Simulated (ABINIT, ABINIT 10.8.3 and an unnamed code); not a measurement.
**Al2O3 (R-3): one GW calculation in two programs**

Wanted: a cross-check of GW on Al2O3 (R-3) between programs and kinds of potentials.

Program: ABINIT 10.8.3 and the unnamed code. Level of theory: LDA and many-body steps on it, plane waves. Results are calculated unless marked as measured.

## 1. Starting point

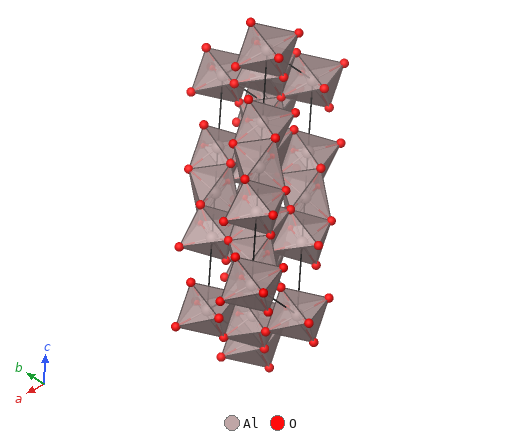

Start, viewed from a free direction; aluminium light grey, oxygen red. This picture shows the conventional cell, with its axes. Some periodic images of atoms are drawn too.

The cell and positions are those that the Materials Project relaxed with its own functionals (PBE, PBE+U or r2SCAN), kept fixed. This is not the form that Al2O3 usually takes at ambient conditions.

## 2. Empty states on the mesh, 2×2×2 mesh, 184 bands

This step: ABINIT 10.8.3; DFT, LDA, plane waves, norm-conserving pseudopotentials.

The sums over transitions need many empty states on a uniform mesh; this step solves for them.

Input file run.abi:

```
acell 3*1.0 Angstrom
rprim 
  2.398800013908 1.384947833785 4.462708699993
  -2.398800013908 1.384947833785 4.462708699993
  0.000000000000 -2.769895667501 4.462708700014
ntypat 2
znucl 13 8
natom 10
typat 1 1 1 1 2 2 2 2 2 2
xred 
  0.000000000000 0.000000000000 0.000000000000
  0.500000000000 0.500000000000 0.500000000000
  0.693198150000 0.693198150000 0.693198150000
  0.306801850000 0.306801850000 0.306801850000
  0.396037710000 0.107972520000 0.720361470000
  0.892027480000 0.279638530000 0.603962290000
  0.279638530000 0.603962290000 0.892027480000
  0.720361470000 0.396037710000 0.107972520000
  0.107972520000 0.720361470000 0.396037710000
  0.603962290000 0.892027480000 0.279638530000
pp_dirpath "pseudos"
pseudos "Al.upf, O.upf"
ecut 36
ngkpt 2 2 2
nshiftk 1
shiftk 0 0 0
kptopt 1
chksymbreak 0
iscf -2
irdden 1
istwfk *1
nband 184
nbdbuf 16
tolwfr 1e-09
nstep 60
prtvol 0
indata_prefix "in"
outdata_prefix "out"
tmpdata_prefix "tmp"
```

Launch:

```sh
OMP_NUM_THREADS=1 mpirun -n 4 abinit run.abi > log
```

Numbers of over 12 decimals in the logs are rounded to 6 here.

Log:

```text
.Version 10.8.3 of ABINIT. v10.8.2 released Aug 2026.

 Symmetries : space group R-3 (#148); Bravais hR (rhombohedral)
[... echo of the input left out ...]
== DATASET  1 ==================================================================
-   mpi_nproc: 4, omp_nthreads: 1 (-1 if OMP is not activated)

--- !DatasetInfo
iteration_state: {dtset: 1, }
dimensions: {natom: 10, nkpt: 4, mband: 184, nsppol: 1, nspinor: 1, nspden: 1, mpw: 6226, }
cutoff_energies: {ecut:  36.0, pawecutdg:  -1.0, }
[...]
2.82871    2.84113    2.87649    2.88086    2.88086    2.91569    2.91569    2.93140
   2.94415    2.94416    2.94694    2.94794    2.94795    2.96529    2.97415    3.01695
 prteigrs : prtvol=0 or 1, do not print more k-points.

== END DATASET(S) ==============================================================
================================================================================

 -outvars: echo values of variables after computation  --------
            nband         184
             nkpt           4
          spgroup         148
 [... the other variables as echoed above ...]

 Calculation completed.
```

The job ended after 53 s (4 MPI ranks of Arm Neoverse V1, shared host; peak memory 0.46 GiB).

Numbers from this step:

```
gap                                                           : 6.045 eV
k of the valence top                                          : 0, 0, 0
k of the conduction bottom                                    : 0, 0, 0
least direct gap                                              : 6.045 eV
k points computed                                             : 4
lowest point of the top converged band, above the valence top : 70.5782 eV
```

On this mesh the gap is 6.045 eV.

The density comes from a self-consistent run that is not shown.

## 3. Screening, 2×2×2 mesh, 82 bands, screening to 114.3 eV

The RPA dielectric matrix is built and inverted for each q.

This step: RPA screening on LDA, plane waves, norm-conserving pseudopotentials.

run.abi: that of step 2 with these lines changed.

```diff
@@ -28,10 +28,11 @@
 chksymbreak 0
-iscf -2
-irdden 1
 istwfk *1
-nband 184
-nbdbuf 16
-tolwfr 1e-09
-nstep 60
-prtvol 0
+occopt 1
+irdwfk 1
+optdriver 3
+nband 82
+ecuteps 4.2
+inclvkb 2
+awtr 1
+symchi 1
 indata_prefix "in"
```

Log:

```text
.Version 10.8.3 of ABINIT. v10.8.2 released Aug 2026.

 Symmetries : space group R-3 (#148); Bravais hR (rhombohedral)
[... echo of the input left out ...]
== DATASET  1 ==================================================================
-   mpi_nproc: 4, omp_nthreads: 1 (-1 if OMP is not activated)

--- !DatasetInfo
iteration_state: {dtset: 1, }
dimensions: {natom: 10, nkpt: 4, mband: 82, nsppol: 1, nspinor: 1, nspden: 1, mpw: 6226, }
cutoff_energies: {ecut:  36.0, pawecutdg:  -1.0, }
electrons: {nelect:   4.80000000E+01, charge:   0.00000000E+00, occopt:   1.00000000E+00, tsmear:   1.00000000E-02, }

 SCREENING: Calculation of the susceptibility and dielectric matrices

 Based on a program developped by R.W. Godby, V. Olevano, G. Onida, and L. Reining.
 Incorporated in ABINIT by V. Olevano, G.-M. Rignanese, and M. Torrent.
.Using double precision arithmetic ; gwpc =  8

[... cell and pseudopotentials left out ...]
--------------------------------------------------------------------------------

 ==== K-mesh for the wavefunctions ====
 Number of points in the irreducible wedge :     4
[... list of points left out ...]
 Together with  6 symmetry operations and time-reversal symmetry
 yields     8 points in the full Brillouin Zone.

 ==== Q-mesh for the screening function ====
 Number of points in the irreducible wedge :     4
[... list of points left out ...]
 Together with  6 symmetry operations and time-reversal symmetry
 yields     8 points in the full Brillouin Zone.

 setmesh: FFT mesh size selected  =    36x   36x   36
          total number of points  =        46656

 vcoul_init : cutoff-mode = AUXILIARY_FUNCTION
 q-points for optical limit:   1
     1)      0.000010    0.000020    0.000030

- screening: taking advantage of time-reversal symmetry
- Maximum band index for partially occupied states nbvw = 24
- Remaining bands to be divided among processors   nbcw = 58
- Number of bands treated by each node ~14

 Number of electrons calculated from density =   48.0000; Expected =   48.0000
 average of density, n =  0.079959
 r_s =    1.4400
 omega_plasma =   27.2765 [eV]

 calculating chi0 at frequencies [eV] :
  1    0.000000E+00    0.000000E+00
  2    0.000000E+00    2.727654E+01

--------------------------------------------------------------------------------
  q-point number  1        q = ( 0.000000, 0.000000, 0.000000) [r.l.u.]
--------------------------------------------------------------------------------
[... chi0 elements left out ...]
 For q-point:  0.000010 0.000020 0.000030
  dielectric constant =   3.0258
  dielectric constant without local fields =   3.2520

  Average fulfillment of the sum rule on Im[epsilon] for q-point    1 :     39.13  [%]
[... wings left out ...]
  q-point number  2        q = ( 0.500000, 0.000000, 0.000000) [r.l.u.]
--------------------------------------------------------------------------------
[... chi0 elements left out ...]
  Average fulfillment of the sum rule on Im[epsilon] for q-point    2 :     47.37  [%]

 [... 2 further q-points ...]
```

Run time: 19 s. Hardware: 4 MPI ranks; peak memory 1.1 GiB.

This step gave:

| Quantity | Value |
| --- | --- |
| ε∞ with local fields, on this mesh, along the program's q direction | 3.026 |
| the same without local fields | 3.252 |
| plasma frequency | 27.28 eV |
| plane waves in the screening matrix | 253 |

Local fields lower ε∞ by 7 %. On a Γ-centred mesh this coarse the value itself is usually too large, while a short band sum pulls it down.

## 4. ABINIT, norm-conserving, Godby-Needs plasmon pole

The self-energy is evaluated for the states that the input lists, and the levels follow from it, in one-shot runs by the linearised quasiparticle equation.

This step: G0W0 on LDA, plane waves, norm-conserving pseudopotentials.

run.abi: that of step 3 with these lines changed.

```diff
@@ -31,8 +31,15 @@
 irdwfk 1
-optdriver 3
+optdriver 4
 nband 82
+gwcalctyp 0
+ecutsigx 36
+symsigma 1
+nkptgw 1
+kptgw 
+  0.0000000000 0.0000000000 0.0000000000
+bdgw 
+  23 26
 ecuteps 4.2
-inclvkb 2
-awtr 1
-symchi 1
+irdscr 1
+ppmodel 1
 indata_prefix "in"
```

Log:

```text
.Version 10.8.3 of ABINIT. v10.8.2 released Aug 2026.

 Symmetries : space group R-3 (#148); Bravais hR (rhombohedral)
[... echo of the input left out ...]
== DATASET  1 ==================================================================
-   mpi_nproc: 4, omp_nthreads: 1 (-1 if OMP is not activated)

--- !DatasetInfo
iteration_state: {dtset: 1, }
dimensions: {natom: 10, nkpt: 4, mband: 82, nsppol: 1, nspinor: 1, nspden: 1, mpw: 6226, }
cutoff_energies: {ecut:  36.0, pawecutdg:  -1.0, }
electrons: {nelect:   4.80000000E+01, charge:   0.00000000E+00, occopt:   1.00000000E+00, tsmear:   1.00000000E-02, }

 SIGMA: Calculation of the GW corrections

 Based on a program developped by R.W. Godby, V. Olevano, G. Onida, and L. Reining.
 Incorporated in ABINIT by V. Olevano, G.-M. Rignanese, and M. Torrent.
.Using double precision arithmetic ; gwpc =  8

[... cell and pseudopotentials left out ...]
--------------------------------------------------------------------------------

 ==== K-mesh for the wavefunctions ====
 Number of points in the irreducible wedge :     4
[... list of points left out ...]
 Together with  6 symmetry operations and time-reversal symmetry
 yields     8 points in the full Brillouin Zone.

 ==== Q-mesh for screening function ====
 Number of points in the irreducible wedge :     4
[... list of points left out ...]
 Together with  6 symmetry operations and time-reversal symmetry
 yields     8 points in the full Brillouin Zone.

 vcoul_init : cutoff-mode = AUXILIARY_FUNCTION
 q-points for optical limit:   1
     1)      0.000010    0.000020    0.000030
 setmesh: FFT mesh size selected  =    54x   54x   54
          total number of points  =       157464

 Number of electrons calculated from density =   48.0000; Expected =   48.0000
 average of density, n =  0.079959
 r_s =    1.4400
 omega_plasma =   27.2765 [eV]

 === KS Band Gaps ===
  >>>> For spin  1
   Minimum direct gap =   6.0449 [eV], located at k-point      :   0.0000  0.0000  0.0000
   Fundamental gap    =   6.0449 [eV], Top of valence bands at :   0.0000  0.0000  0.0000
                                       Bottom of conduction at :   0.0000  0.0000  0.0000
 SIGMA fundamental parameters:
 PLASMON POLE MODEL  1
 number of plane-waves for SigmaX                 6209
 number of plane-waves for SigmaC and W            253
 number of plane-waves for wavefunctions          6209
 number of bands                                    82
 number of independent spin polarizations            1
 number of spinorial components                      1
 number of k-points in IBZ                           4
 number of q-points in IBZ                           4
 number of symmetry operations                       6
 number of k-points in BZ                            8
 number of q-points in BZ                            8
 number of frequencies for dSigma/dE                 9
 frequency step for dSigma/dE [eV]                0.25
 number of omega for Sigma on real axis              0
 max omega for Sigma on real axis  [eV]           0.00
 zcut for avoiding poles [eV]                     0.10

 EPSILON^-1 parameters (SCR file):
 dimension of the eps^-1 matrix on file            253
 dimension of the eps^-1 matrix used               253
 number of plane-waves for wavefunctions          6209
 number of bands                                    82
 number of q-points in IBZ                           4
 number of frequencies                               2
 number of real frequencies                          1
 number of imag frequencies                          1

 matrix elements of self-energy operator (all in [eV])

 Perturbative Calculation

--- !SelfEnergy_ee
iteration_state: {dtset: 1, }
kpoint     : [   0.000,    0.000,    0.000, ]
spin       : 1
KS_gap     :    6.045
QP_gap     :    8.493
Delta_QP_KS:    2.448
data: !SigmaeeData |
     Band     E0 <VxcDFT>   SigX SigC(E0)      Z dSigC/dE  Sig(E)    E-E0       E
       23   4.754 -20.034 -25.114   4.451   0.821  -0.218 -20.550  -0.517   4.238
       24   4.754 -20.034 -25.114   4.451   0.821  -0.218 -20.550  -0.517   4.238
       25  10.799 -13.603  -8.392  -2.965   0.860  -0.163 -11.672   1.932  12.731
       26  13.646 -11.983  -6.257  -3.241   0.864  -0.157  -9.835   2.148  15.794

== END DATASET(S) ==============================================================
================================================================================

 -outvars: echo values of variables after computation  --------
           etotal      0.0000000000E+00
            nband          82
             nkpt           4
          spgroup         148
 [... the other variables as echoed above ...]

 Calculation completed.
```

It took 3.6 s on 4 MPI ranks; peak memory 0.66 GiB; 14 s of CPU time.

This step gave:

| Property | Result |
| --- | --- |
| G0W0 gap on the points computed | 8.493 eV |
| starting gap on the mesh | 6.045 eV |
| k of the valence top | 0, 0, 0 |
| k of the conduction bottom | 0, 0, 0 |
| Z at the valence top | 0.821 |
| Z at the conduction bottom | 0.86 |
| least direct G0W0 gap on the computed points | 8.493 eV |

The gap on the mesh goes from 6.04 eV to 8.49 eV, a correction of +2.45 eV.

## 5. Screening, 2×2×2 mesh, 82 bands, screening to 114.3 eV

This step: RPA screening on LDA, plane waves, norm-conserving pseudopotentials.

run.abi: that of step 4 with these lines changed.

```diff
@@ -31,15 +31,14 @@
 irdwfk 1
-optdriver 4
+optdriver 3
 nband 82
-gwcalctyp 0
-ecutsigx 36
-symsigma 1
-nkptgw 1
-kptgw 
-  0.0000000000 0.0000000000 0.0000000000
-bdgw 
-  23 26
 ecuteps 4.2
-irdscr 1
-ppmodel 1
+inclvkb 2
+awtr 1
+symchi 1
+gwcalctyp 2
+nfreqre 16
+freqremax 40 eV
+nfreqim 8
+spmeth 1
+nomegasf 120
 indata_prefix "in"
```

Log:

```text
.Version 10.8.3 of ABINIT. v10.8.2 released Aug 2026.

 Symmetries : space group R-3 (#148); Bravais hR (rhombohedral)
[... echo of the input left out ...]
== DATASET  1 ==================================================================
-   mpi_nproc: 4, omp_nthreads: 1 (-1 if OMP is not activated)

--- !DatasetInfo
iteration_state: {dtset: 1, }
dimensions: {natom: 10, nkpt: 4, mband: 82, nsppol: 1, nspinor: 1, nspden: 1, mpw: 6226, }
cutoff_energies: {ecut:  36.0, pawecutdg:  -1.0, }
electrons: {nelect:   4.80000000E+01, charge:   0.00000000E+00, occopt:   1.00000000E+00, tsmear:   1.00000000E-02, }

 SCREENING: Calculation of the susceptibility and dielectric matrices

 Based on a program developped by R.W. Godby, V. Olevano, G. Onida, and L. Reining.
 Incorporated in ABINIT by V. Olevano, G.-M. Rignanese, and M. Torrent.
.Using double precision arithmetic ; gwpc =  8

[... cell and pseudopotentials left out ...]
--------------------------------------------------------------------------------

 ==== K-mesh for the wavefunctions ====
 Number of points in the irreducible wedge :     4
[... list of points left out ...]
 Together with  6 symmetry operations and time-reversal symmetry
 yields     8 points in the full Brillouin Zone.

 ==== Q-mesh for the screening function ====
 Number of points in the irreducible wedge :     4
[... list of points left out ...]
 Together with  6 symmetry operations and time-reversal symmetry
 yields     8 points in the full Brillouin Zone.

 setmesh: FFT mesh size selected  =    36x   36x   36
          total number of points  =        46656

 vcoul_init : cutoff-mode = AUXILIARY_FUNCTION
 q-points for optical limit:   1
     1)      0.000010    0.000020    0.000030

- screening: taking advantage of time-reversal symmetry
- Maximum band index for partially occupied states nbvw = 24
- Remaining bands to be divided among processors   nbcw = 58
- Number of bands treated by each node ~14

 Number of electrons calculated from density =   48.0000; Expected =   48.0000
 average of density, n =  0.079959
 r_s =    1.4400
 omega_plasma =   27.2765 [eV]

 calculating chi0 at frequencies [eV] :
  1    0.000000E+00    0.000000E+00
  2    2.666667E+00    0.000000E+00
  3    5.333333E+00    0.000000E+00
[...]
23    0.000000E+00    6.946860E+01
 24    0.000000E+00    9.781255E+01

--------------------------------------------------------------------------------
  q-point number  1        q = ( 0.000000, 0.000000, 0.000000) [r.l.u.]
--------------------------------------------------------------------------------
[... chi0 elements left out ...]
  [... further frequencies ...]

 No. of calculated frequencies >  15, stop printing
 For q-point:  0.000010 0.000020 0.000030
  dielectric constant =   3.0410
  dielectric constant without local fields =   3.2678

  Average fulfillment of the sum rule on Im[epsilon] for q-point    1 :     39.13  [%]
[... wings left out ...]
  q-point number  2        q = ( 0.500000, 0.000000, 0.000000) [r.l.u.]
--------------------------------------------------------------------------------
[... chi0 elements left out ...]
  [... further frequencies ...]

 No. of calculated frequencies >  15, stop printing
  Average fulfillment of the sum rule on Im[epsilon] for q-point    2 :     47.37  [%]

 [... 2 further q-points ...]
```

Elapsed: 22 s, on 4 MPI ranks; peak memory 1.4 GiB; 87 s of CPU time.

This step gave:

- ε∞ with local fields, on this mesh, along the program's q direction: 3.041
- the same without local fields: 3.268
- plasma frequency: 27.28 eV
- plane waves in the screening matrix: 253

(Continued in part 2 of 2.)

[Paths, hosts, dates, memory and timing lines, banners, echoed tables and standing remarks are left out of the program output.]

[Logs are printed without paths, hosts, clocks, repeated set-up lines and the standing remarks that a program may print on its own settings, such as how far it seeks lower states.]

[Runs of the session that timed out or met a known fault of the program may be left out.]

[Hosts, paths, dates, database ids (printed as entryN), source tags and the programs' standing remarks are cut or masked in the printed files.]

[G0W0 gaps are taken among the corrected bands and points alone; a level outside them can change the order at an edge.]

[Where the unnamed code stands beside ABINIT at settings called matched, ABINIT's density can come from a denser mesh and the files from another edition; pairs whose starting gaps differed by over 0.03 eV were left out, so agreement reads better than it is.]
